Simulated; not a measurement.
# The vacancy V_O (site 2) in TiAl2O5 (Cmcm) at charge +1, part 2 of 2

Wanted: the geometry of V_O (site 2) at charge +1 in TiAl2O5 (Cmcm), and the states that it brings. We take a cell of 256 host atoms with 1 O taken out.

Plane-wave PAW DFT, PBEsol; relaxation and single points of a defect supercell at fixed charge in a uniform background.

So far: The structure; Relaxation, PBEsol.

## Step 3: Single point on the relaxed structure

Level of this step: plane-wave PAW DFT, PBEsol; single point of a charged defect supercell on the structure relaxed with PBEsol.

This run also reports how far each state near the gap is spread, and the spin density at the nuclei.

qp1_M1.point/input.yaml

```yaml
crystal:
  checkpoint: "../qp1_M1.relax_smeared.run"
  host: checkpoint
total_charge: 1
basis:
  ecutwfc: 420
  xc_grid: 2
hamiltonian:
  xc: pbesol
kpoints:
  mp_grid: { grid: [1, 1, 1] }
magnetization:
  spin_polarized: true
  initial_magnetization: 1
  spin_locking: { lock_magnetization: hard }
scf:
  occupations: { method: fermi_dirac, width: 0.01 }
  max_iter: 80
output:
  forces: true
  eigenvalues: true
  charged_corrections:
    epsilon: [4.04, 4.01, 4.42]
    static_epsilon: [10.47, 9.5, 23.16]
    defect_position: [0.622804, 0.405227, 0.344773]
  eigenstates: { localisation: true }
  populations: true
  efg: {}
  band_densities: [{ bands: [v1, v1] }, { bands: [c1, c1] }]
  write_density: true
  write_potential: true
  volumetric_format: npy
  elf: true
checkpoint:
  read: "../qp1_M1.relax_smeared.run"
  write: "../qp1_M1.point.run"
  compress: false
  write_wavefunctions: false
  write_every: 100000
```

Command:

```console
dft run input.yaml --threads 12 --pin off --max-ram 56524MiB --backend cuda --events-out ev --progress --plain --runs-dir out --max-vram 78GiB
```

What it wrote:

```text
crystal.checkpoint: the structure is that of <dir>, a `relax` run, at its step 6: its result, under pbesol at a charge of 1 e; 255 atoms read, 0 with a starting moment; crystal.structure_sha256 for th [...]
[...]
Crystal: 255 atoms, lattice volume = 2601.943 Å³
Basis set: ecut = 420 eV, 50855 PW (Γ), exchange–correlation on 180×288×270 points (8 copies of the dense FFT grid, shifted against one another)
[...]
SCF iter   1: F=—  HF=-202296.492967 eV  |F-HF|=—  |Δ(HF+E_count)|=         —  Δρ=7.48e-7 (↑7.48e-7 ↓7.36e-7)  dr2=6.48e-8  dr2_m=1.35e-10  M=1.000 μB ∫|m|=1.058 μB  β_m=0.30  ethr=1.34e-11  ⟨swp⟩=5.0 [...]
[...]
SCF iter   2: F=-202296.492967 eV  HF=-202296.492967 eV  |F-HF|=1.98e-9  |Δ(HF+E_count)|=   2.91e-9  Δρ=4.46e-7 (↑4.40e-7 ↓4.46e-7)  dr2=2.82e-8  dr2_m=6.13e-11  M=1.000 μB ∫|m|=1.058 μB  ethr=4.23e-1 [...]
SCF 1 converged in 2 iterations: F = -202296.492967 eV  dr2 = 2.82e-8
[...]
SCF converged after 2 iterations
[...]
spilling = 0.006235 (of n_electrons = 1529.000000)
--- Band densities, each state counted as filled ---
[...]
```

The job ended after 23 s (1 × NVIDIA GB200 with 12 threads of Arm Neoverse V2, shared host; peak memory 3.8 GiB).

States next to the filling edge at the first k-point, on the run's own zero (eigenstates.tsv). The participation number counts the atoms that a state is spread over, of 255; bands count from 0.

```csv
spin,band,energy (eV),occupation,participation,largest share on,share
down,758,6.437,1.00,99.4,O160,0.02
down,759,6.452,1.00,94.7,O249,0.03
down,760,6.463,1.00,91.4,O238,0.02
down,761,6.489,1.00,85.8,O121,0.03
down,762,6.492,1.00,85.8,O122,0.03
down,763,6.788,1.00,142.4,O237,0.01
down,764,9.831,0.00,48.6,Ti134,0.04
down,765,9.977,0.00,18.9,Ti2,0.10
down,766,10.001,0.00,18.7,Ti5,0.11
down,767,10.013,0.00,29.4,Ti134,0.09
down,768,10.020,0.00,25.2,Ti4,0.09
up,759,6.451,1.00,94.7,O249,0.03
up,760,6.462,1.00,91.2,O238,0.02
up,761,6.489,1.00,85.7,O121,0.03
up,762,6.491,1.00,85.7,O122,0.03
up,763,6.787,1.00,142.0,O237,0.01
up,764,9.325,1.00,14.0,Ti2,0.15
up,765,9.819,0.00,47.8,Ti5,0.04
up,766,9.981,0.00,23.3,Ti5,0.08
up,767,9.999,0.00,28.2,Ti5,0.07
up,768,10.011,0.00,23.6,Ti134,0.11
up,769,10.016,0.00,36.4,Ti134,0.05
```

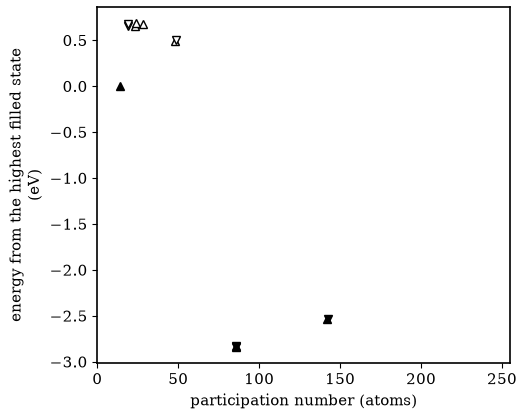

States next to the filling edge at the first k-point: energy against spread. Filled marks are occupied, open marks empty; triangles up and down are the spins.

Under PBEsol at the zone centre alone, the highest filled state is spin up, spread over 14 of 255 atoms, and the lowest empty one, 0.49 eV above it, is spin up, spread over 48 of 255 atoms.

The largest moments in the atoms' spheres: Ti2 0.08, Ti3 0.03, Ti194 0.03, Ti5 0.02, Ti135 0.02, O161 0.02 μB.

Isotropic hyperfine couplings from the contact spin densities (Fermi contact term with core polarisation, no dipolar part), the largest:

```csv
atom,isotope,distance from the centre (Å),contact spin density (e/Å³),A (MHz)
Al23,27Al,1.97,0.569,98.3
Al149,27Al,1.98,0.568,98.2
O161,17O,2.37,0.319,-28.6
O35,17O,2.36,0.319,-28.6
O51,17O,2.44,0.246,-22.1
O112,17O,2.45,0.245,-22.0
O41,17O,3.96,0.208,-18.6
Al14,27Al,5.61,0.0650,11.2
O59,17O,2.85,0.117,-10.5
O120,17O,2.85,0.117,-10.5
```

From the caveats of place-levels on the PBEsol run of this state at the zone centre alone, each cut to its opening words:

- charge +1 (1 μB): it parts from the run at its places by a charge that spreads by about 2.3 Å along one vector (1.1 Å or more is wide), by its potential at epsilon [4.04, 4.01, [...]
- charge +1 (1 μB): its only k-point is the zone centre, where a defect's energies can be off by tenths of an eV or more
- charge +1 (1 μB): flagged: stability check not made

## Step 4: Results

```
charge                                                                 : +1
total moment                                                           : 1.00 μB, locked in the input
energy gained in the first finished relaxation of this state as set up : 3.33 eV, from the randomly displaced start
largest displacement from the ideal sites                              : 0.17 Å
atoms nearest to the centre                                            : Al 1.97, Al 1.98, Al 2.16, Ti 2.18, O 2.36, O 2.37 Å
highest filled state at the first k-point                              : spin up, spread over 14 of 255 atoms
lowest empty state at the first k-point                                : 0.49 eV above it, spin up, spread over 48 of 255 atoms
largest contact hyperfine coupling                                     : 98 MHz (27Al, Al23)
```

In words: At charge +1 the cell relaxes by 3.33 eV from its start (a figure that depends in part on that start) in its first finished relaxation; after the last one (PBEsol) atoms stand up to 0.17 Å from the ideal sites; at the first k-point the highest filled state is spread over 14 of 255 atoms and the lowest empty one lies 0.49 eV above it. place-levels (PBEsol) holds charge +1 at 1 μB. The energy fell by 3.331 eV from the randomly displaced start; against the sites as typed, Al20 ends farthest off, by 0.17 Å, once the mean shift is taken out. Against a neutral run at the same places, place-levels reads the difference in charge as wide (2.33 Å where it is widest against the cell, wide from 1.10 Å); the carrier so read can be that of either run. Limits: PBEsol makes the gap too small and tends to spread out bound carriers.

[Logs are printed without paths, hosts, clocks, repeated set-up lines and the standing remarks that a program may print on its own settings, such as how far it seeks lower states.]

[Hosts, paths, dates, database ids (printed as entryN), source tags and the programs' standing remarks are cut or masked in the printed files.]

[A defect's name tells the site on which it was built; relaxed atoms can leave that site.]

[For some hosts the program warned that the k-mesh of the response run may be too coarse for force constants and the static dielectric constant; such warnings are not shown here.]
